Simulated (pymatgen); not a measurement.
# AgClO₄: powder lines of still and of vibrating atoms

AgClO₄ (space group I4̄2m, No. 121), a = 4.976 Å and c = 6.746 Å. The lines were computed for Cu Kα₁ radiation (1.5406 Å) by kinematic theory, once with the atoms at rest and then with B factors that average 1.24 Å², 2.49 Å² and 4.97 Å². Each pattern is scaled to its strongest line; the right panel compares each line with its height for atoms at rest, relative to the line at the lowest angle.

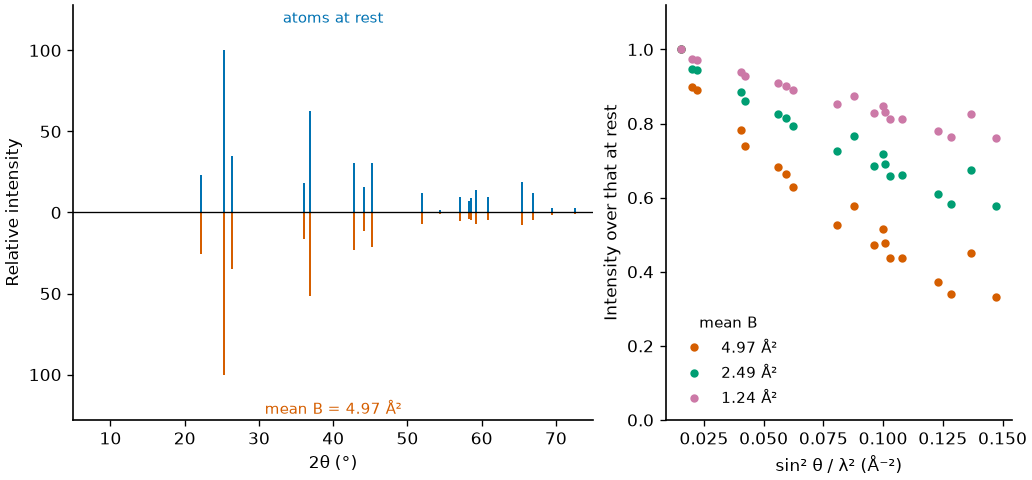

Thermal motion leaves every line where it is and weakens it by exp(−2B sin² θ/λ²), the more the higher the angle. (105) at 72.53°, the line at the highest angle that all runs share, keeps 33 % of its intensity when B averages 4.97 Å², measured against (101) at 22.18°. The formula with that mean B gives 27 %. The difference comes from the atoms' unlike B factors, which weigh differently in each line.

What the underlying runs cost (pymatgen, X-ray powder pattern, AgClO4): 4 runs, 1.5 to 1.6 s each, on 1 thread of Arm Neoverse V1, shared host.
